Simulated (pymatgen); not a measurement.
# Ga₂O₃: X-ray powder diffraction

Ga₂O₃ (space group C2/m, No. 12), a = 12.214 Å, b = 3.037 Å, c = 5.798 Å and β = 103.8°. The X-ray powder pattern was calculated from the crystal structure from 5° to 60° for Co Kα radiation (1.7903 Å) (kinematic theory, neutral, spherical atoms, B factors of 1.4 to 2.0 Å²). Lines under 0.5 % of the strongest are left out.

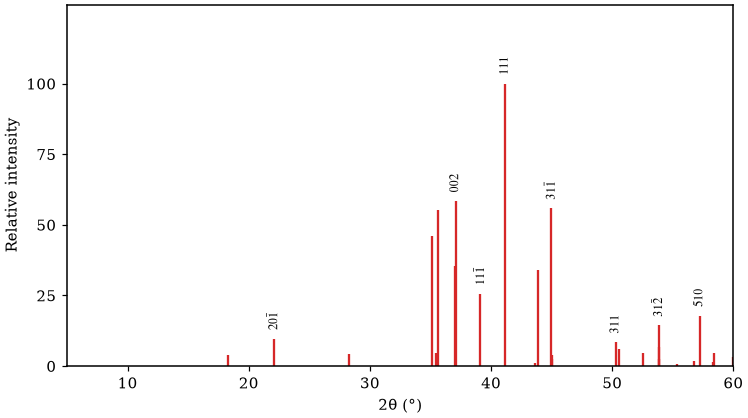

The strongest line is (111) at 2θ = 41.16°, which by Bragg's law belongs to a spacing of 2.546 Å. The next strongest, (002) at 37.08°, reaches 58 % of it. h + k is even for every line, because the cell is C-centred. (202̄) and (002) lie only 0.03° apart near 37.1°, so a laboratory diffractometer would show them as one peak.

The nine strongest lines:

```
2θ (°)  d (Å)   hkl  planes  relative intensity
 35.14  2.965   400       2                  46
 35.60  2.928  401̄       2                  55
 37.05  2.817  202̄       2                  35
 37.08  2.815   002       2                  58
 39.12  2.674  111̄       4                  26
 41.16  2.546   111       4                 100
 43.84  2.398   401       2                  34
 44.96  2.341  311̄       4                  56
 57.22  1.869   510       4                  18
```

Cost of the run (pymatgen, X-ray powder pattern, Ga2O3): 2.3 s of wall time on 1 thread of Arm Neoverse N1, shared host.
